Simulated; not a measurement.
## A ladder of settings on glassy Na2MgSi3O8 (182 atoms)

One fixed geometry of glassy Na2MgSi3O8 (182 atoms) is solved on a ladder of settings. A setting counts as converged where the r.m.s. difference of forces stays under 1 % of the r.m.s. force.

Method: Kohn-Sham DFT, PBE, PAW (set soft_2), plane waves.

**Experiments to compare with.** The average number of oxygens around magnesium in melt-quenched Na2MgSi3O8 glass was derived from the proportions of four- and six-coordinated Mg seen by ultrahigh-field 25Mg NMR at room temperature (“Evidence for Mixed Mg Coordination Environments in Silicate Glasses: Results from 25Mg NMR Spectroscopy at 35.2 T”, 2023, PMC10726351): number of O about Mg 4.5.

## (1) The starting structure

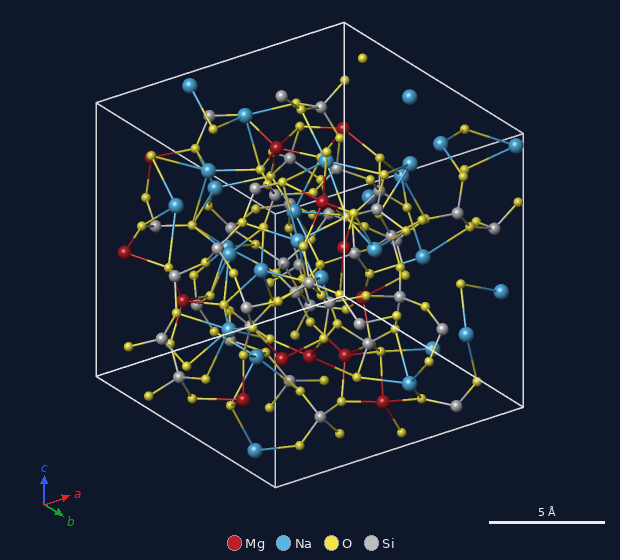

Start, viewed from a free direction; magnesium red, sodium blue, oxygen yellow, silicon light grey. Bonds to atoms that aren't drawn are left out. Some periodic images of atoms are drawn too.

The cell holds 182 atoms: 13 Mg, 26 Na, 104 O and 39 Si. Its edges and angles: a = 13.325 Å, b = 13.325 Å, c = 13.325 Å, α = 90.0°, β = 90.0°, γ = 90.0°. 182 atoms (13 Mg, 26 Na, 104 O, 39 Si) placed at random at 2.58 g/cm³, melted at 4500 K for 20 ps at fixed volume with the Morse and Coulomb pair potential with partial charges (Pedone, Malavasi, Menziani, Cormack and Segre, J. Phys. Chem. B 110, 11780 (2006)). Quenched from 4500 K to 300 K at 20 K/ps and fixed volume, held 5 ps.

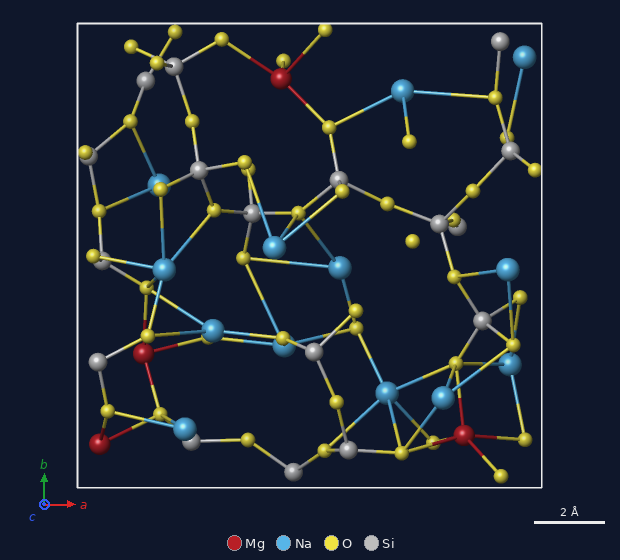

A slice 6 Å thick through the middle of the cell. Bonds to atoms that aren't drawn are left out.

What the set-up can't give: The quench rate of 20 K/ps far exceeds what a furnace or splat quench reaches, so expect more defects and frozen-in strain than in a real sample. The network of bonds at the start is that of the classical potential that made the cell, and needn't be the one that DFT or experiment would give. Sampling is at Γ alone, for a cell whose shortest periodic width is 13 Å.

## (2) Plane-wave single point

This run is the reference for what follows, at a cutoff of 420 eV.

File input.yaml:

```yaml
crystal:
  lattice:
    - [13.3247, 0.0, 0.0]
    - [0.0, 13.3247, 0.0]
    - [0.0, 0.0, 13.3247]
  atoms:
    - { symbol: Mg, position: [0.54654, 0.84555, 0.08918] }
    - { symbol: Mg, position: [0.43884, 0.88083, 0.51523] }
    - { symbol: Mg, position: [0.45212, 0.38206, 0.85709] }
    - { symbol: Mg, position: [0.52868, 0.30648, 0.03246] }
    - { symbol: Mg, position: [0.96913, 0.04199, 0.2021] }
    - { symbol: Mg, position: [0.1879, 0.56167, 0.08766] }
    - { symbol: Mg, position: [0.49889, 0.5023, 0.13055] }
    - { symbol: Mg, position: [0.42983, 0.79558, 0.27312] }
    - { symbol: Mg, position: [0.08641, 0.18972, 0.85143] }
    - { symbol: Mg, position: [0.04804, 0.0935, 0.47599] }
    - { symbol: Mg, position: [0.14252, 0.2884, 0.35104] }
    - { symbol: Mg, position: [0.83318, 0.11238, 0.43792] }
    - { symbol: Mg, position: [0.58925, 0.56439, 0.96152] }
    - { symbol: Na, position: [0.92091, 0.79133, 0.2037] }
    - { symbol: Na, position: [0.35766, 0.24713, 0.16572] }
    - { symbol: Na, position: [0.18718, 0.4694, 0.60749] }
    - { symbol: Na, position: [0.23171, 0.12598, 0.60674] }
    - { symbol: Na, position: [0.88586, 0.69752, 0.87352] }
    - { symbol: Na, position: [0.69232, 0.91998, 0.2707] }
    - { symbol: Na, position: [0.96338, 0.92714, 0.40303] }
    - { symbol: Na, position: [0.76214, 0.69413, 0.0318] }
    - { symbol: Na, position: [0.93204, 0.26512, 0.29743] }
    - { symbol: Na, position: [0.17636, 0.65133, 0.2844] }
    - { symbol: Na, position: [0.92749, 0.46965, 0.69543] }
    - { symbol: Na, position: [0.44569, 0.30604, 0.38075] }
    - { symbol: Na, position: [0.70082, 0.8545, 0.57789] }
    - { symbol: Na, position: [0.56572, 0.47338, 0.3869] }
    - { symbol: Na, position: [0.48041, 0.16632, 0.87957] }
    - { symbol: Na, position: [0.29218, 0.33793, 0.49774] }
    - { symbol: Na, position: [0.97835, 0.98897, 0.95709] }
    - { symbol: Na, position: [0.78818, 0.1932, 0.6341] }
    - { symbol: Na, position: [0.1819, 0.41257, 0.80243] }
    [... 144 atom lines left out ...]
    - { symbol: Si, position: [0.5153, 0.96144, 0.73529] }
    - { symbol: Si, position: [0.9111, 0.96102, 0.66263] }
    - { symbol: Si, position: [0.73007, 0.02483, 0.81953] }
    - { symbol: Si, position: [0.04424, 0.27035, 0.64584] }
    - { symbol: Si, position: [0.72374, 0.25344, 0.87377] }
    - { symbol: Si, position: [0.2888, 0.85226, 0.11347] }
kpoints:
  mp_grid: { grid: [1, 1, 1] }
hamiltonian:
  xc: pbe
scf:
  occupations: { method: gaussian, width: 0.025 }
output:
  forces: true
  stress: true
  populations: true
  dos:
    method: { smearing: { sigma: 0.15 } }
    de: 0.1
    projected: { site_lists: { Mg: [Mg], Na: [Na], O: [O], Si: [Si] } }
  eigenvalues: true
  write_density: true
  write_potential: true
  volumetric_format: npy
  elf: true
```

Run with:

```bash
> dft run input.yaml --threads 8 --pin off --max-ram 15872MiB --backend cpu --events-out ev --progress --plain --runs-dir out
```

Numbers of over 12 decimals in the logs are rounded to 6 here.

The program printed:

```text
Engine: dft, x86_64-unknown-linux-gnu
Pseudopotentials: kind: paw
Pseudopotential: Mg, paw, valence charge 10, recommended cutoff 420 eV (normal), Mg.paw
Pseudopotential: Na, paw, valence charge 9, recommended cutoff 420 eV (normal), Na.paw
Pseudopotential: O, paw, valence charge 6, recommended cutoff 420 eV (normal), O.paw
Pseudopotential: Si, paw, valence charge 4, recommended cutoff 420 eV (normal), Si.paw
[... 5 lines on functional and potentials left out ...]
Crystal: 182 atoms, lattice volume = 2365.769 Å³
Basis set: ecut = 420 eV, 46297 PW (Γ), exchange–correlation on 180×180×180 points (8 copies of the dense FFT grid, shifted against one another)
Bands: 754, of which v1, the nominal top of the filled ones, is band 572 counted from 1 (571 counted from 0)
Symmetry: 1 space group operations
Space group: P1 (ITA 1), of the structure as read, at distance tolerance 1.3e-4 Å
k-points: 1
[... 9 lines on functional and potentials left out ...]
Initial density: superposition of atomic densities (neutral atoms: chi_scale 0, normalization atom), corrected by the library's trained network
Initial wavefunctions: pseudopotential atomic-orbital guess
Functional: x = pbe(κ = 0.804, μ = 0.219515), c = pbe(β = 0.066725)
SCF iter   1: F=—  HF=-147646.882387 eV  |F-HF|=—  |Δ(HF+E_count)|=         —  Δρ=2.27e-3  dr2=2.72e-1  ethr=1.77e-3  ⟨swp⟩=6.0  Hψ=3129  notcnv=0  defer=62
preconditioner: auto → Resta (q_TF=auto, 2.417 Å⁻¹)  ε∞=2.8  [insulator: Δε(μ)=2.251 eV  Ē_g=17.863 eV  σ=0.025 eV  W_gap=1.00  n_scr=586 (ndim 8)  ℏωp=24.0 eV  f_vac=0.133  D(μ)=0.00/eV (n_scr^D=0)  ε∞_Penn≈2.8]
SCF iter   2: F=—  HF=-147646.823631 eV  |F-HF|=—  |Δ(HF+E_count)|=   5.88e-2  Δρ=1.30e-3  dr2=6.93e-2  ethr=2.38e-5  ⟨swp⟩=2.0  Hψ=1366  notcnv=0  defer=178
SCF iter   3: F=—  HF=-147646.816263 eV  |F-HF|=—  |Δ(HF+E_count)|=   7.37e-3  Δρ=6.49e-4  dr2=1.86e-2  ethr=6.06e-6  ⟨swp⟩=2.0  Hψ=925  notcnv=0  defer=178
SCF iter   4: F=—  HF=-147646.813645 eV  |F-HF|=—  |Δ(HF+E_count)|=   2.62e-3  Δρ=2.32e-4  dr2=1.63e-3  ethr=1.63e-6  ⟨swp⟩=2.0  Hψ=1045  notcnv=0  defer=178
SCF iter   5: F=—  HF=-147646.813926 eV  |F-HF|=—  |Δ(HF+E_count)|=   2.80e-4  Δρ=1.72e-4  dr2=5.84e-4  ethr=1.43e-7  ⟨swp⟩=2.0  Hψ=1362  notcnv=0  defer=178
SCF iter   6: F=—  HF=-147646.813876 eV  |F-HF|=—  |Δ(HF+E_count)|=   5.02e-5  Δρ=4.20e-5  dr2=4.62e-5  ethr=5.11e-8  ⟨swp⟩=2.0  Hψ=960  notcnv=0  defer=178
SCF iter   7: F=—  HF=-147646.814238 eV  |F-HF|=—  |Δ(HF+E_count)|=   3.62e-4  Δρ=1.96e-5  dr2=1.01e-5  ethr=4.04e-9  ⟨swp⟩=2.0  Hψ=1148  notcnv=0  defer=178
SCF iter   8: F=—  HF=-147646.814245 eV  |F-HF|=—  |Δ(HF+E_count)|=   7.84e-6  Δρ=1.26e-5  dr2=3.48e-6  ethr=8.86e-10  ⟨swp⟩=2.0  Hψ=1067  notcnv=0  defer=178
SCF iter   9: F=—  HF=-147646.814246 eV  |F-HF|=—  |Δ(HF+E_count)|=   9.08e-7  Δρ=3.87e-6  dr2=3.91e-7  ethr=3.04e-10  ⟨swp⟩=2.0  Hψ=1067  notcnv=0  defer=178
SCF iter  10: F=-147646.814247 eV  HF=-147646.814247 eV  |F-HF|=2.00e-8  |Δ(HF+E_count)|=   2.91e-7  Δρ=1.92e-6  dr2=8.89e-8  ethr=8.74e-12  ⟨swp⟩=18.0  Hψ=6659  notcnv=0
SCF 1 converged in 10 iterations: F = -147646.814247 eV  dr2 = 8.89e-8
  greatest PAW one-centre occupation: 1.000 electrons in one spin orbital (limit 2), on the Mg atom at site 8 (counted from 0), in its partial waves of l = 0
SCF converged after 10 iterations
Free energy (F): -147646.814247 eV
Harris-Foulkes:  -147646.814247 eV  (|F-HF|=2.00e-8)
Internal energy: -147646.814247 eV  (E = F + TS)
E sigma→0 (E₀):  -147646.814247 eV
Fermi energy:    6.195952 eV
--- Per-component energies (eV) ---
  E_band       = -12466.979319
  E_kinetic    = 24493.542567
  E_local      = -105621.120063  (includes V_loc(G=0)·N_el)
  E_nonlocal   = 10188.012162
  E_hartree    = 38678.786874
  E_xc         = -11345.626411
  E_vxc        = -13574.417545  (∫ρ·V_xc dr)
  E_paw        = -47172.167087  (= ΣΔE_a)
  E_vpaw       = -5310.822745  (= ΣTr[D̂ρ^β])
  E_aug_tail   = 0.264320  (compensation charges beyond the density's cutoff)
  E_ewald      = -56868.506609
  E_smearing   = -0.000000  (= −TS)
  E_closure    = -0.000000  (closes the sum)
  Σ components = -147646.814247   (vs F -147646.814247, Δ=0.00e0)
--- Forces (eV/Å), atoms counted from 1 ---
  atom   1  Mg     0.79452701    -0.24028163     0.75417221
  atom   2  Mg    -1.00373820     0.33644088    -0.30606430
  atom   3  Mg    -0.20041889     0.53820209    -0.84817318
  atom   4  Mg     0.96572218    -0.60815738     1.94951814
  atom   5  Mg     0.90773275    -0.61146876    -0.01396268
  atom   6  Mg     0.20341025    -0.24044684     0.05766129
  atom   7  Mg     0.19384028     0.62492375     2.19508258
  atom   8  Mg     0.41724043    -1.05437110     1.38871209
  atom   9  Mg    -0.58511320    -0.07893021     0.09677679
  atom  10  Mg     0.71514846    -1.25476947     0.44111477
  atom  11  Mg     0.44833827     1.97186415    -0.67401159
  atom  12  Mg     0.68616813    -0.32880529    -0.28147415
  atom  13  Mg     0.77341816     0.50261014    -1.88296382
  atom  14  Na    -0.11534385    -0.15849369     0.40019361
[...]
atom 181  Si    -2.00108684     0.44145852     0.46821173
  atom 182  Si    -2.05633518     2.35905552    -0.22393651
  max |Σ_I F_I| component: 2.20e-4 eV/Å
--- Stress (GPa, compression-positive) ---
        5.066622      -0.933891       0.094399
       -0.933893       4.481006       0.078778
        0.094398       0.078778       5.273990
  P = ⅓ Tr σ = 4.9405 GPa (49.405 kbar)
--- Band table (eV) ---
  k-point 0: bands = ["-70.3444", "-70.2380", "-70.2362", "-70.1113", [... 738 levels ...], "14.5950", "14.6288", "14.6506", "14.6590", "14.6995", "14.7108", "14.7319", "14.7824", "14.7985", "14.8214", "14.8423", "14.8432"]
--- Löwdin populations: 182 sites ---
  site symbol       q [e]
     0     Mg      8.3846
     1     Mg      8.3644
     2     Mg      8.4069
[...]
181     Si      2.2881
  spilling = 0.009937 (of n_electrons = 1144.000000)
```

The job ended after 23 s (8 threads of Intel Xeon 6975P-C (Granite Rapids), shared host; peak memory 4.4 GiB; 2.9 min of CPU time).

Reading the cycles: dr2 is the Hartree energy of the density residual (eV), the measure of convergence; HF is the Harris–Foulkes estimate of the energy, which meets the free energy F at convergence.

The run gave:

```yaml
free_energy: -147646.8142 eV
free_energy_per_atom: -811.2462 eV/atom
scf_cycles: 10
pressure: 4.941 GPa
r_m_s_force_component: 1.305 eV/Å
longest_force: 6.594 eV/Å
fermi_energy: 6.196 eV
spacing_of_highest_filled_and_lowest_empty_level: 1.777 eV
spilling_of_the_projection: 0.009937
```

The r.m.s. force component of 1.3 eV/Å and the pressure of 4.9 GPa set the scale for the differences below.

## (3) Dispersion D4

Semilocal functionals miss long-range dispersion, so a term for it is added. Such a term doesn't depend on the density, so the levels stay.

This step: Kohn-Sham DFT, PBE+D4, PAW (set soft_2), plane waves.

input.yaml, the sections that differ from step 2:

```yaml
hamiltonian:
  xc: pbe
  dispersion: d4
output:
  forces: true
  stress: true
  populations: true
  dos:
    method: { smearing: { sigma: 0.1 } }
    de: 0.1
    projected: { site_lists: { Mg: [Mg], Na: [Na], O: [O], Si: [Si] } }
  eigenvalues: true
# crystal, kpoints, scf: as in step 2
```

The program printed:

```text
[...]
Crystal: 182 atoms, lattice volume = 2365.769 Å³
Basis set: ecut = 420 eV, 46297 PW (Γ), exchange–correlation on 180×180×180 points (8 copies of the dense FFT grid, shifted against one another)
Bands: 754, of which v1, the nominal top of the filled ones, is band 572 counted from 1 (571 counted from 0)
Symmetry: 1 space group operations
[...]
k-points: 1
[...]
SCF iter   1: F=—  HF=-147672.803033 eV  |F-HF|=—  |Δ(HF+E_count)|=         —  Δρ=2.27e-3  dr2=2.72e-1  ethr=1.77e-3  ⟨swp⟩=6.0  Hψ=3129  notcnv=0  defer=62
[...]
SCF iter   9: F=—  HF=-147672.734892 eV  |F-HF|=—  |Δ(HF+E_count)|=   9.08e-7  Δρ=3.87e-6  dr2=3.91e-7  ethr=3.04e-10  ⟨swp⟩=2.0  Hψ=1067  notcnv=0  defer=178
SCF iter  10: F=-147672.734892 eV  HF=-147672.734892 eV  |F-HF|=2.00e-8  |Δ(HF+E_count)|=   2.91e-7  Δρ=1.92e-6  dr2=8.89e-8  ethr=8.74e-12  ⟨swp⟩=14.0  Hψ=4486  notcnv=0
WARN: dispersion: an atom stands within reach of a switch of its C6 between two reference coordination numbers of its element: through that C6 alone, e_disp changes by 0.025 eV or more while the distances to its neighbours run over a stretch of 0.05 Å that contains this geometry (sites counted from 0 in the run's list of atoms or, [...]
SCF 1 converged in 10 iterations: F = -147672.734892 eV  dr2 = 8.89e-8
[...]
SCF converged after 10 iterations
Free energy (F): -147672.734892 eV
[...]
Internal energy: -147672.734892 eV  (E = F + TS)
E sigma→0 (E₀):  -147672.734892 eV
Fermi energy:    6.195952 eV
[...]
Σ components = -147672.734892   (vs F -147672.734892, Δ=0.00e0)
--- Forces (eV/Å), atoms counted from 1 ---
  atom   1  Mg     0.78172381    -0.22855316     0.74296036
  atom   2  Mg    -1.02730855     0.31614855    -0.30408951
  atom   3  Mg    -0.19531362     0.55037384    -0.85431691
  atom   4  Mg     0.97930218    -0.62204853     1.95073673
[...]
atom 182  Si    -2.05453975     2.36765054    -0.21345152
  max |Σ_I F_I| component: 2.20e-4 eV/Å
--- Stress (GPa, compression-positive) ---
        3.320394      -0.933071       0.094605
       -0.933072       2.739392       0.074121
        0.094605       0.074121       3.522169
  P = ⅓ Tr σ = 3.1940 GPa (31.940 kbar)
--- Band table (eV) ---
[...]
--- Löwdin populations: 182 sites ---
  site symbol       q [e]
     0     Mg      8.3846
     1     Mg      8.3644
     2     Mg      8.4069
[...]
181     Si      2.2881
  spilling = 0.009937 (of n_electrons = 1144.000000)
```

It took 22 s on 8 threads; peak memory 4.4 GiB; 2.8 min of CPU time.

The program notes that the dispersion model switches parameters near this geometry.

Forces differ from the reference by 12 meV/Å r.m.s., 0.92 % of their size; the pressure by -1.7 GPa. The program warns that the dispersion model switches parameters near this geometry, so part of the change in forces and pressure may be an artefact.

## (4) Cutoff 350 eV

The basis is cut, and this run measures the price in accuracy. It goes from 420 to 350 eV.

This step: Kohn-Sham DFT, PBE, PAW (set soft_2), plane waves.

input.yaml: that of step 3 with these lines changed.

```diff
@@ -11,3 +11,2 @@
   xc: pbe
-  dispersion: d4
 scf:
@@ -19,3 +18,3 @@
   dos:
-    method: { smearing: { sigma: 0.1 } }
+    method: { smearing: { sigma: 0.08 } }
     de: 0.1
@@ -23 +22,3 @@
   eigenvalues: true
+basis:
+  ecutwfc: "350 eV"
```

The program printed:

```text
Warning: basis.ecutwfc = 350 eV is below the records' recommended 420 eV, and the density's cutoff is lower with it unless basis.ecutrho_ratio is high enough to keep the records' density cutoff: compare with a run at a higher cutoff
[...]
Crystal: 182 atoms, lattice volume = 2365.769 Å³
Basis set: ecut = 350 eV, 35273 PW (Γ), exchange–correlation on 180×180×180 points (8 copies of the dense FFT grid, shifted against one another)
Bands: 754, of which v1, the nominal top of the filled ones, is band 572 counted from 1 (571 counted from 0)
Symmetry: 1 space group operations
[...]
k-points: 1
[...]
SCF iter   1: F=—  HF=-147637.878538 eV  |F-HF|=—  |Δ(HF+E_count)|=         —  Δρ=5.31e-3  dr2=3.63e-1  ethr=1.77e-3  ⟨swp⟩=6.0  Hψ=3125  notcnv=0  defer=57
[...]
SCF iter   9: F=—  HF=-147637.889650 eV  |F-HF|=—  |Δ(HF+E_count)|=   1.35e-6  Δρ=4.53e-6  dr2=4.92e-7  ethr=1.94e-10  ⟨swp⟩=2.0  Hψ=1067  notcnv=0  defer=178
SCF iter  10: F=-147637.889650 eV  HF=-147637.889650 eV  |F-HF|=4.09e-8  |Δ(HF+E_count)|=   2.14e-7  Δρ=1.71e-6  dr2=7.37e-8  ethr=8.74e-12  ⟨swp⟩=13.0  Hψ=4468  notcnv=0
SCF 1 converged in 10 iterations: F = -147637.889650 eV  dr2 = 7.37e-8
[...]
SCF converged after 10 iterations
Free energy (F): -147637.889650 eV
[...]
Internal energy: -147637.889650 eV  (E = F + TS)
E sigma→0 (E₀):  -147637.889650 eV
Fermi energy:    6.191792 eV
[...]
Σ components = -147637.889650   (vs F -147637.889650, Δ=0.00e0)
--- Forces (eV/Å), atoms counted from 1 ---
  atom   1  Mg     0.79543449    -0.24233469     0.75644045
  atom   2  Mg    -1.00427237     0.33764229    -0.30432101
  atom   3  Mg    -0.20043585     0.53708982    -0.84576575
  atom   4  Mg     0.96411798    -0.60403599     1.95063610
[...]
atom 182  Si    -2.06621920     2.36697073    -0.22805261
  max |Σ_I F_I| component: 1.72e-4 eV/Å
--- Stress (GPa, compression-positive) ---
        5.004000      -0.932836       0.093451
       -0.932837       4.414815       0.071259
        0.093451       0.071260       5.207574
  P = ⅓ Tr σ = 4.8755 GPa (48.755 kbar)
--- Band table (eV) ---
[...]
--- Löwdin populations: 182 sites ---
  site symbol       q [e]
     0     Mg      8.3833
     1     Mg      8.3633
     2     Mg      8.4055
[...]
181     Si      2.2831
  spilling = 0.009691 (of n_electrons = 1144.000000)
```

Wall time 18 s (8 threads); peak memory 3.6 GiB; 2.1 min of CPU time.

The program notes that the cutoff lies under the one recommended for these potentials.

Forces differ from the reference by 7.2 meV/Å r.m.s., 0.55 % of their size, within a tolerance of 1 %; the energy by +49 meV/atom, the pressure by -0.065 GPa and the gap by -0.0067 eV.

## (5) Functional r2SCAN (500 eV)

The meta-GGA r2SCAN uses the kinetic energy density as well as the density and its gradient. Besides, the cutoff goes from 420 to 500 eV.

This step: Kohn-Sham DFT, r2SCAN, PAW (set soft_2), plane waves.

input.yaml, the sections that differ from step 4:

```yaml
hamiltonian:
  xc: r2scan
output:
  forces: true
  stress: true
  populations: true
  dos:
    method: { smearing: { sigma: 0.15 } }
    de: 0.1
    projected: { site_lists: { Mg: [Mg], Na: [Na], O: [O], Si: [Si] } }
  eigenvalues: true
# crystal, kpoints, scf: as in step 4
# basis: removed
```

The program printed:

```text
[...]
Crystal: 182 atoms, lattice volume = 2365.769 Å³
Basis set: ecut = 500 eV, 60245 PW (Γ), exchange–correlation on 400×400×400 points (64 copies of the dense FFT grid, shifted against one another)
Bands: 754, of which v1, the nominal top of the filled ones, is band 572 counted from 1 (571 counted from 0)
Symmetry: 1 space group operations
[...]
k-points: 1
[...]
SCF iter   1: F=—  HF=-148008.442113 eV  |F-HF|=—  |Δ(HF+E_count)|=         —  Δρ=8.60e-3  dr2=1.72e0  dr2_τ=1.22e1  ethr=1.77e-3  ⟨swp⟩=6.0  Hψ=3153  notcnv=0  defer=70
[...]
SCF iter   9: F=—  HF=-148012.767615 eV  |F-HF|=—  |Δ(HF+E_count)|=   1.19e-6  Δρ=3.01e-6  dr2=2.76e-7  dr2_τ=2.27e-8  ethr=2.79e-10  ⟨swp⟩=2.0  Hψ=1067  notcnv=0  defer=178
SCF iter  10: F=-148012.767615 eV  HF=-148012.767615 eV  |F-HF|=2.68e-9  |Δ(HF+E_count)|=   3.18e-7  Δρ=2.06e-6  dr2=9.52e-8  dr2_τ=1.15e-8  ethr=8.74e-12  ⟨swp⟩=13.0  Hψ=4369  notcnv=0
SCF 1 converged in 10 iterations: F = -148012.767615 eV  dr2 = 9.52e-8
[...]
SCF converged after 10 iterations
Free energy (F): -148012.767615 eV
[...]
Internal energy: -148012.767615 eV  (E = F + TS)
E sigma→0 (E₀):  -148012.767615 eV
Fermi energy:    6.086923 eV
[...]
Σ components = -148012.767615   (vs F -148012.767615, Δ=0.00e0)
--- Forces (eV/Å), atoms counted from 1 ---
  atom   1  Mg     0.81791900    -0.22586501     0.82062850
  atom   2  Mg    -1.00878641     0.35895948    -0.32857333
  atom   3  Mg    -0.22808704     0.58785357    -0.88991946
  atom   4  Mg     0.98195203    -0.71214318     1.99065966
[...]
atom 182  Si    -2.08719218     2.41894946    -0.18807171
  max |Σ_I F_I| component: 1.18e-4 eV/Å
--- Stress (GPa, compression-positive) ---
        0.673235      -0.950132       0.106681
       -0.950138       0.066552       0.130113
        0.106684       0.130111       0.829025
  P = ⅓ Tr σ = 0.5229 GPa (5.229 kbar)
--- Band table (eV) ---
[...]
--- Löwdin populations: 182 sites ---
  site symbol       q [e]
     0     Mg      8.3595
     1     Mg      8.3410
     2     Mg      8.3824
[...]
181     Si      2.2203
  spilling = 0.009922 (of n_electrons = 1144.000000)
```

Run time: 40 s. Hardware: 8 threads; peak memory 8.1 GiB.

Forces differ from the reference by 140 meV/Å r.m.s., 11 % of their size; the pressure by -4.4 GPa and the gap by +0.50 eV. It took 40 s and 10 cycles; the reference's time can't be set against it, since the two runs asked for unlike analyses.

[end of part 1 of 2]

[Logs are printed without paths, hosts, clocks, repeated set-up lines and the standing remarks that a program may print on its own settings, such as how far it seeks lower states.]

[Hosts, paths, dates, database ids (printed as entryN), source tags and the programs' standing remarks are cut or masked in the printed files.]
